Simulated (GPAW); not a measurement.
# Bands by layer and vacuum level of bilayer T-CdCl2, part 2 of 3

Aim: the bands that angle-resolved photoemission would see on bilayer T-CdCl2, and the vacuum level. Spin–orbit coupling is left out of the bands unless a step names it.

GPAW 26.7.0; DFT, PBEsol, PAW datasets of GPAW, plane waves, scalar-relativistic.

So far, gap on the k-mesh (eV): step 2 (the crystal that the slab is cut from) 3.26.

### Step 3. Relaxing the atoms

System of this step: CdCl2. The cell holds 6 atoms: 4 Cl and 2 Cd. Its edges and angles: a = 3.850 Å, b = 3.850 Å, c = 23.730 Å, α = 90.0°, β = 90.0°, γ = 120.0°. It derives from CdCl2. How the cell was made: sheets cut from a layered crystal; 2 sheets. Regions: L1, 1 atom (1 Cl); L2, 1 atom (1 Cd); L3, 1 atom (1 Cl); rest, 3 atoms (2 Cl and 1 Cd). Vacuum lies along c.

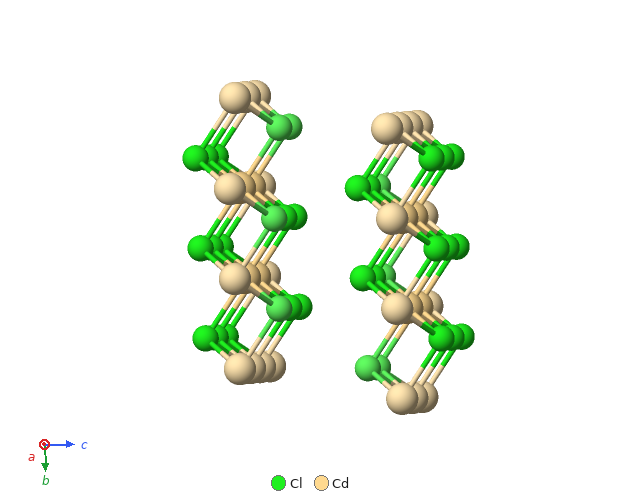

The cell of this step (chlorine green, cadmium orange). 2×2×1 cells are drawn. Some periodic images of atoms are drawn too.

Levels and vacuum steps follow bond lengths, so the atoms are relaxed first.

run.py reads:

```python
import json
import numpy as np
from ase import Atoms
from ase.parallel import paropen
from gpaw import GPAW, PW, FermiDirac, Mixer, MixerDif, setup_paths
from ase.constraints import FixAtoms
from ase.optimize import BFGS

setup_paths.insert(0, '.')
atoms = Atoms(['Cl', 'Cd', 'Cl', 'Cl', 'Cd', 'Cl'],
              cell=[[3.85, 0.0, 0.0], [-1.925, 3.334198, 0.0], [0.0, 0.0, 23.73]],
              scaled_positions=[[0.0, 0.0, 0.683944], [0.333333, 0.666667, 0.62263], [0.666667, 0.333333, 0.561315], [0.333333, 0.666667, 0.438685], [0.666667, 0.333333, 0.37737], [0.0, 0.0, 0.316056]],
              pbc=(True, True, True))
params = dict(mode=PW(420),
              xc='PBEsol',
              kpts={'size': (6, 6, 1), 'gamma': True},
              occupations=FermiDirac(0.02),
              nbands=-8,
              maxiter=200,
              txt='gs.txt',
              mixer=Mixer(0.05, 8, 80))
atoms.calc = calc = GPAW(**params)
opt = BFGS(atoms, trajectory='relax.traj', logfile='relax.log')
done = opt.run(fmax=0.03, steps=45)
atoms.get_potential_energy()
ef = calc.get_fermi_level()
nk, ns = len(calc.get_ibz_k_points()), calc.get_number_of_spins()
out = dict(free=atoms.get_potential_energy(force_consistent=True), ef=ef, nel=calc.get_number_of_electrons(), cell=atoms.cell[:], frac=atoms.get_scaled_positions(wrap=False),
           eig=[[calc.get_eigenvalues(k, s) for k in range(nk)] for s in range(ns)], forces=atoms.get_forces(apply_constraint=False), done=bool(done))
out['v'] = calc.get_electrostatic_potential().mean(axis=(0, 1))
with paropen('out.json', 'w') as f:
    json.dump(out, f, default=lambda a: a.tolist())
```

Launch:

```
> gpaw-setup -f PBEsol Cl > setup.log
> gpaw-setup -f PBEsol Cd > setup.log
> OMP_NUM_THREADS=1 mpirun -n 4 gpaw python run.py > run.log
```

Numbers of over 12 decimals in the logs are rounded to 6 here.

Log:

```text
__  _  _
 | _ |_)|_||  |
 |__||  | ||/\| - 26.7.0

units:  Angstrom and eV
cores:  4
OpenMP: True

Versions:

Paths:

Git-hashes:

OMP_NUM_THREADS: 1

Environment variables:
  GPAW_CPUPY:          False
  GPAW_DEBUG:          False
  GPAW_MPI_BACKEND:    cgpaw
  GPAW_MPI_OPTIONS:    None
  GPAW_NO_C_EXTENSION: False
  GPAW_NO_GPU_MPI:     False
  GPAW_TRACE:          False
  GPAW_USE_GPUS:       False

Input parameters:
  mode=PW(ecut=420.0),
  kpts=MonkhorstPack(size=(6, 6, 1), gamma=True),
  maxiter=200,
  mixer=Pulay(name='pulay', nmaxold=8, beta=0.05, weight=80, sigma=0.015, g_ss=None),
  nbands=-8,
  occupations=Occupations(name='fermi-dirac', width=0.02, fixmagmom=False),
  xc=XC(name='PBEsol')

Diagonalizing LCAO Hamiltonian
Converting LCAO to pw mode

       Cl
         Cd

             Cl

         Cl

             Cd

       Cl

Atoms  # Å, Bohr magnetons
|   | symbol |         x |        y |         z |    initial magnetic moments |
|---|--------|-----------|----------|-----------|-----------------------------|
| 0 |     Cl |  0.000000 | 0.000000 | 16.229991 | ( 0.0000,  0.0000,  0.0000) |
| 1 |     Cd | -0.000002 | 2.222800 | 14.775010 | ( 0.0000,  0.0000,  0.0000) |
| 2 |     Cl |  1.925002 | 1.111398 | 13.320005 | ( 0.0000,  0.0000,  0.0000) |
| 3 |     Cl | -0.000002 | 2.222800 | 10.409995 | ( 0.0000,  0.0000,  0.0000) |
| 4 |     Cd |  1.925002 | 1.111398 |  8.954990 | ( 0.0000,  0.0000,  0.0000) |
| 5 |     Cl |  0.000000 | 0.000000 |  7.500009 | ( 0.0000,  0.0000,  0.0000) |

Unit cell  # Å
| periodic |         x |        y |         z |   lengths |     angles |
|----------|-----------|----------|-----------|-----------|------------|
|      yes |  3.850000 | 0.000000 |  0.000000 |  3.850000 |  90.000000 |
|      yes | -1.925000 | 3.334198 |  0.000000 |  3.850000 |  90.000000 |
|      yes |  0.000000 | 0.000000 | 23.730000 | 23.730000 | 119.999999 |

Number of symmetries: 2
Symmetry operations  # r_c * U_cc + t_c -> r_c
|   | kind |            matrix            |
|---|------|------------------------------|
| 0 |  E   |  1, 0, 0,  0, 1, 0,  0, 0, 1 |
| 1 |  i   | -1, 0, 0,  0,-1, 0,  0, 0,-1 |

BZ-sampling:
  Number of BZ points: 36
  Number of IBZ points: 20

  Monkhorst-Pack size: [6, 6, 1]
  Monkhorst-Pack shift: [0.083333, 0.083333, 0.0]

K-points  # in reciprocal-cell coordinates
|     |                                coordinates |     weight |
|-----|--------------------------------------------|------------|
|   0 | (  0.00000000,   0.00000000,   0.00000000) | 0.02777778 |
|   1 | (  0.00000000,   0.16666667,   0.00000000) | 0.05555556 |
|   2 | (  0.00000000,   0.33333333,   0.00000000) | 0.05555556 |
|   3 | (  0.00000000,   0.50000000,   0.00000000) | 0.02777778 |
|   4 | (  0.16666667,  -0.33333333,   0.00000000) | 0.05555556 |
|   5 | (  0.16666667,  -0.16666667,   0.00000000) | 0.05555556 |
|   6 | (  0.16666667,   0.00000000,   0.00000000) | 0.05555556 |
|   7 | (  0.16666667,   0.16666667,   0.00000000) | 0.05555556 |
|   8 | (  0.16666667,   0.33333333,   0.00000000) | 0.05555556 |
|   9 | (  0.16666667,   0.50000000,   0.00000000) | 0.05555556 |
| ... |                                            |            |
|  19 | (  0.50000000,   0.50000000,   0.00000000) | 0.02777778 |

Plane wave coefficients: 6003
Cutoff: 420.0 eV

Spin-components: 1 (collinear spins)
Bands:           34
Projectors:      32
Spin-degeneracy: 2
Datatype:        complex128

  Storage: CPU
  Wave functions: 64_964_480 bytes (16_241_120 per core)
  Projectors: 49_678_720 bytes (12_419_680 per core)

Parallelization:
  kpt:    4
  domain: 1
  band:   1

Density:
  Valence electrons: 52.0
  Components: 1
  Grid points: [ 20  20 120]
  Charge: 0.0  # |e|

Potential:
  Grid points: [ 20  20 120]

species:
  Cl:
    name:    Chlorine
    Z:       17.0
    valence: 7
    core:    10
    charge:  0.0  # [|e|]
    compensation charges:
      type: gauss
      rc: 0.25  # [Å]
      lmax: 2
    cutoffs:
      filter: 1.40  # [Å]
      core: 1.49  # [Å]
    projectors
    | kind |    occ | energy [eV] | rcut [Å] |
    |------|--------|-------------|----------|
    |   3s |  2.000 |     -20.615 |    0.794 |
    |   3p |  5.000 |      -8.561 |    0.794 |
    |    s |        |       6.597 |    0.794 |
    |    p |        |      18.651 |    0.794 |
    |    d |        |       0.000 |    0.794 |

    Using partial waves for Cl as LCAO basis

  Cd:
    name:    Cadmium
    Z:       48.0
    valence: 12
    core:    36
    charge:  0.0  # [|e|]
    compensation charges:
      type: gauss
      rc: 0.38  # [Å]
      lmax: 2
    cutoffs:
      filter: 2.12  # [Å]
      core: 2.62  # [Å]
    projectors
    | kind |    occ | energy [eV] | rcut [Å] |
    |------|--------|-------------|----------|
    |   5s |  2.000 |      -5.696 |    1.191 |
    |   5p |  0.000 |      -1.145 |    1.228 |
    |   4d | 10.000 |     -11.735 |    1.164 |
    |    s |        |      21.516 |    1.191 |
    |    p |        |      26.066 |    1.228 |
    |    d |        |      15.476 |    1.164 |

    Using partial waves for Cd as LCAO basis

Reference energy: -354349.037457  # eV

eigensolver:
  PPCG
  Converge bands: occupied
  niter=2

density mixing:
  Pulay-Mixer
  Linear mixing parameters: 0.05
  Old densities: 8
  Fourier metric: weight=80, sigma=0.015

occupation numbers:
  Fermi-Dirac:
    width: 0.0200  # eV

poisson solver:
  ecut: 3360.0  # eV

xc functional:
  name: PBEsol with 2 nearest neighbor stencil

Initialization done in: 3.366 s

convergence criteria:
- Maximum [total energy] change in last 3 cyles: 0.0005 eV / valence electron
- Maximum integral of absolute [dens]ity change: 0.0001 electrons / valence electron
- Maximum integral of absolute [eigenst]ate change: 4e-08 eV^2 / valence electron
maximum number of iterations: 200

SCF iterations
|iter     |     time |      energy | eigst |  dens |
|---------|----------|-------------|-------|-------|
|iter:   1|       0s |  -18.063548 | -0.64 |       |
|iter:   2|       1s |  -17.814633 | -1.86 | -1.21 |
|iter:   3|       2s |  -17.005935 | -1.44 | -1.26 |
|iter:   4|       3s |  -16.981582 | -1.77 | -1.53 |
|iter:   5|       4s |  -16.903618 | -2.21 | -1.61 |
|iter:   6|       5s |  -16.915364 | -3.31 | -2.13 |
|iter:   7|       6s |  -16.895324c| -2.61 | -1.99 |
|iter:   8|       7s |  -16.895623c| -3.87 | -2.75 |
|iter:   9|       8s |  -16.895256c| -5.14 | -2.75 |
|iter:  10|       9s |  -16.894891c| -5.70 | -2.85 |
|iter:  11|      10s |  -16.894760c| -5.77 | -3.04 |
|iter:  12|      11s |  -16.894731c| -5.76 | -3.45 |
[...]
|----------|----------|----------|
| -0.00000 |  0.00000 | -0.25750 |  # Cl   0
|  0.00000 | -0.00000 |  0.00117 |  # Cd   1
| -0.00001 |  0.00000 |  0.30341 |  # Cl   2
|  0.00001 | -0.00000 | -0.30341 |  # Cl   3
| -0.00000 |  0.00000 | -0.00117 |  # Cd   4
|  0.00000 | -0.00000 |  0.25750 |  # Cl   5

Force computation time: 0.136  # s

       ClCd

             Cl

         Cl

             Cd

       Cl

Atoms  # Å, Bohr magnetons
|   | symbol |         x |         y |         z |    initial magnetic moments |
|---|--------|-----------|-----------|-----------|-----------------------------|
| 0 |     Cl | -0.000001 |  0.000000 | 16.134936 | ( 0.0000,  0.0000,  0.0000) |
| 1 |     Cd | -0.000002 |  2.222800 | 14.775419 | ( 0.0000,  0.0000,  0.0000) |
| 2 |     Cl |  1.925000 |  1.111400 | 13.432599 | ( 0.0000,  0.0000,  0.0000) |
| 3 |     Cl |  0.000000 |  2.222798 | 10.297401 | ( 0.0000,  0.0000,  0.0000) |
| 4 |     Cd |  1.925002 |  1.111398 |  8.954581 | ( 0.0000,  0.0000,  0.0000) |
| 5 |     Cl |  0.000001 | -0.000000 |  7.595064 | ( 0.0000,  0.0000,  0.0000) |

Unit cell  # Å
| periodic |         x |        y |         z |   lengths |     angles |
|----------|-----------|----------|-----------|-----------|------------|
|      yes |  3.850000 | 0.000000 |  0.000000 |  3.850000 |  90.000000 |
|      yes | -1.925000 | 3.334198 |  0.000000 |  3.850000 |  90.000000 |
|      yes |  0.000000 | 0.000000 | 23.730000 | 23.730000 | 119.999999 |

Initialization done in: 0.289 s

convergence criteria:
- Maximum [total energy] change in last 3 cyles: 0.0005 eV / valence electron
- Maximum integral of absolute [dens]ity change: 0.0001 electrons / valence electron
- Maximum integral of absolute [eigenst]ate change: 4e-08 eV^2 / valence electron
maximum number of iterations: 200

SCF iterations
|iter     |     time |      energy | eigst |  dens |
|---------|----------|-------------|-------|-------|
|iter:   1|      24s |  -17.486659 | -1.22 |       |
|iter:   2|      25s |  -17.324289 | -2.84 | -1.74 |
|iter:   3|      26s |  -16.975144 | -1.57 | -1.82 |
|iter:   4|      27s |  -16.960168 | -3.14 | -2.20 |
|iter:   5|      28s |  -16.897895 | -2.71 | -2.30 |
|iter:   6|      29s |  -16.896073 | -4.30 | -2.39 |
|iter:   7|      30s |  -16.887909c| -3.19 | -2.44 |
|iter:   8|      31s |  -16.887807c| -4.99 | -2.77 |
|iter:   9|      32s |  -16.887059c| -4.69 | -2.81 |
|iter:  10|      33s |  -16.886946c| -5.20 | -3.14 |
|iter:  11|      34s |  -16.886902c| -5.66 | -3.35 |
|iter:  12|      35s |  -16.886895c| -5.77 | -3.73 |
|iter:  13|      36s |  -16.886896c| -6.82 | -4.07c|
|iter:  14|      37s |  -16.886893c| -6.73 | -4.09c|
|iter:  15|      38s |  -16.886893c| -7.42c| -4.50c|

Converged in 15 steps
SCF loop duration: 14.168 s (0.945 s/step)
Energy contributions relative to reference atoms: (reference = -354349.037457)

Energy contributions:
  Kinetic:          50.373418
  Coulomb:         -45.121491
  Zero:              0.171787
  External:          0.000000
  Xc:              -22.310607
  Entropy:          -0.000000
  Spinorbit:         0.000000
  ----------------------------
  Free energy:     -16.886893
  Extrapolated:    -16.886893

dipole moment: (-0.000024, -0.000041, -0.000295)  # |e|*Ang

Fermi level: -0.477
Eigenvalues  # (at kpt = [0.000, 0.000, 0.000])
| band index |      eig [eV] | occ [0-2] |
|------------|---------------|-----------|
[...]
|        ... |               |           |
[...]
Gap: 3.853 eV
Transition (v -> c):
  (s=0, k=16, n=25, [0.50, 0.00, 0.00]) -> (s=0, k=0, n=26, [0.00, 0.00, 0.00])
Direct/indirect transitions are different
Direct gap: 3.876 eV
Transition at: (s=0, k=0, n=25, [0.00, 0.00, 0.00])

Forces  # eV/Ang
|        x |        y |        z |
|----------|----------|----------|
| -0.00000 |  0.00000 |  0.33136 |  # Cl   0
| -0.00000 |  0.00000 |  0.06537 |  # Cd   1
| -0.00000 |  0.00000 | -0.36873 |  # Cl   2
|  0.00000 | -0.00000 |  0.36873 |  # Cl   3
|  0.00000 | -0.00000 | -0.06537 |  # Cd   4
|  0.00000 | -0.00000 | -0.33136 |  # Cl   5

Force computation time: 0.135  # s

       Cl
         Cd

             Cl

         Cl

             Cd

       Cl

Atoms  # Å, Bohr magnetons
|   | symbol |         x |         y |         z |    initial magnetic moments |
|---|--------|-----------|-----------|-----------|-----------------------------|
| 0 |     Cl | -0.000000 |  0.000000 | 16.185659 | ( 0.0000,  0.0000,  0.0000) |
| 1 |     Cd | -0.000002 |  2.222800 | 14.775619 | ( 0.0000,  0.0000,  0.0000) |
| 2 |     Cl |  1.925001 |  1.111399 | 13.372828 | ( 0.0000,  0.0000,  0.0000) |
| 3 |     Cl | -0.000001 |  2.222799 | 10.357172 | ( 0.0000,  0.0000,  0.0000) |
| 4 |     Cd |  1.925002 |  1.111398 |  8.954381 | ( 0.0000,  0.0000,  0.0000) |
| 5 |     Cl |  0.000000 | -0.000000 |  7.544341 | ( 0.0000,  0.0000,  0.0000) |

Unit cell  # Å
| periodic |         x |        y |         z |   lengths |     angles |
|----------|-----------|----------|-----------|-----------|------------|
|      yes |  3.850000 | 0.000000 |  0.000000 |  3.850000 |  90.000000 |
|      yes | -1.925000 | 3.334198 |  0.000000 |  3.850000 |  90.000000 |
|      yes |  0.000000 | 0.000000 | 23.730000 | 23.730000 | 119.999999 |

Initialization done in: 0.287 s

convergence criteria:
- Maximum [total energy] change in last 3 cyles: 0.0005 eV / valence electron
- Maximum integral of absolute [dens]ity change: 0.0001 electrons / valence electron
- Maximum integral of absolute [eigenst]ate change: 4e-08 eV^2 / valence electron
maximum number of iterations: 200

SCF iterations
|iter     |     time |      energy | eigst |  dens |
|---------|----------|-------------|-------|-------|
|iter:   1|      39s |  -17.094137 | -1.72 |       |
|iter:   2|      40s |  -17.048218 | -3.46 | -2.01 |
|iter:   3|      41s |  -16.951773 | -2.28 | -2.09 |
|iter:   4|      42s |  -16.945743 | -3.77 | -2.46 |
|iter:   5|      43s |  -16.927847c| -3.10 | -2.59 |
|iter:   6|      44s |  -16.926190c| -4.30 | -2.62 |
|iter:   7|      45s |  -16.924669c| -4.32 | -2.91 |
|iter:   8|      46s |  -16.924522c| -5.32 | -3.06 |
|iter:   9|      46s |  -16.924470c| -5.28 | -3.32 |
|iter:  10|      47s |  -16.924446c| -5.79 | -3.55 |
|iter:  11|      48s |  -16.924444c| -6.67 | -4.01c|
|iter:  12|      49s |  -16.924444c| -7.82c| -4.30c|

Converged in 12 steps
SCF loop duration: 11.298 s (0.941 s/step)
Energy contributions relative to reference atoms: (reference = -354349.037457)

Energy contributions:
  Kinetic:          44.500644
  Coulomb:         -40.449496
  Zero:              0.177364
  External:          0.000000
  Xc:              -21.152955
  Entropy:          -0.000000
  Spinorbit:         0.000000
  ----------------------------
  Free energy:     -16.924444
  Extrapolated:    -16.924444

dipole moment: (0.000064, 0.000111, 0.000790)  # |e|*Ang

Fermi level: -1.429
Eigenvalues  # (at kpt = [0.000, 0.000, 0.000])
| band index |      eig [eV] | occ [0-2] |
|------------|---------------|-----------|
[...]
|        ... |               |           |
[...]
|         26 |         0.294 |     0.000 |
|         27 |         0.828 |     0.000 |
|         28 |         2.612 |     0.000 |
|         29 |         2.639 |     0.000 |
|         30 |         4.125 |     0.000 |
|         31 |         4.358 |     0.000 |
|         32 |         5.698 |     0.000 |
|         33 |         5.698 |     0.000 |

Gap: 3.741 eV
Transition (v -> c):
  (s=0, k=0, n=25, [0.00, 0.00, 0.00]) -> (s=0, k=0, n=26, [0.00, 0.00, 0.00])
No difference between direct/indirect transitions

Forces  # eV/Ang
|        x |        y |        z |
|----------|----------|----------|
| -0.00000 |  0.00000 | -0.01020 |  # Cl   0
| -0.00000 |  0.00000 |  0.02757 |  # Cd   1
| -0.00000 |  0.00000 |  0.00678 |  # Cl   2
|  0.00000 | -0.00000 | -0.00678 |  # Cl   3
|  0.00000 | -0.00000 | -0.02757 |  # Cd   4
|  0.00000 | -0.00000 |  0.01020 |  # Cl   5

Force computation time: 0.140  # s
```

It took 55 s on 4 MPI ranks of AMD EPYC 7R13 (Zen 3), shared host; 3.7 min of CPU time.

Relaxation path:

```csv
step,energy less that of the first step (eV),largest force (eV/Å)
1,0.0000,0.3261
2,-0.0048,0.3034
3,0.0078,0.3687
4,-0.0297,0.0276
```

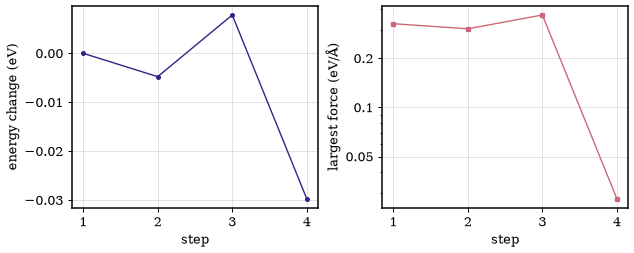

Energy and largest force along the relaxation.

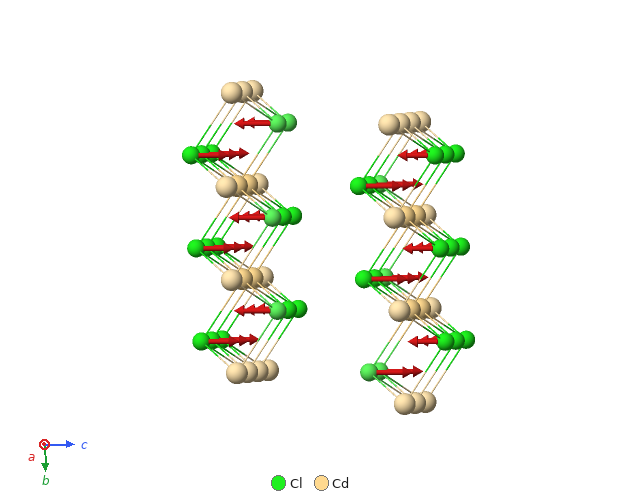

Displacements in the relaxation, exaggerated; the longest in the cell stands for 0.05 Å. 2×2×1 cells are drawn. Some periodic images of atoms are drawn too.

The atoms that moved most (Å):

```
atom     dx     dy      dz  length
 Cl4  0.000  0.000  -0.053   0.053
 Cl3  0.000  0.000   0.053   0.053
 Cl1  0.000  0.000  -0.044   0.044
 Cl6  0.000  0.000   0.044   0.044
```

The relaxed structure:

```xyz
6
Lattice="3.8500 0.0000 0.0000 -1.9250 3.3342 0.0000 0.0000 0.0000 23.7300" Properties=species:S:1:pos:R:3
Cl    0.0000    0.0000   16.1857
Cd    0.0000    2.2228   14.7756
Cl    1.9250    1.1114   13.3728
Cl    0.0000    2.2228   10.3572
Cd    1.9250    1.1114    8.9544
Cl    0.0000    0.0000    7.5443
```

Numbers from this step:

```
free energy                                                         : -16.92 eV
Fermi energy                                                        : -1.429 eV
gap on the k-mesh                                                   : 3.741 eV
ionisation potential, upper face                                    : 7.933 eV
upper vacuum level less the lowest empty level (Kohn–Sham affinity) : 4.192 eV
ionisation potential, lower face                                    : 7.933 eV
```

The relaxation ends 5.0 meV an atom lower, with a reported largest force of 0.028 eV/Å.

(Continued in part 3 of 3.)

[Logs are printed without paths, hosts, clocks, repeated set-up lines and the standing remarks that a program may print on its own settings, such as how far it seeks lower states.]

[Hosts, paths, dates, database ids (printed as entryN), source tags and the programs' standing remarks are cut or masked in the printed files.]

[Maps of the electrostatic potential energy from the unnamed code leave out the sawtooth potential of an applied field or a dipole correction, so their vacuum need not be flat; work functions include it.]
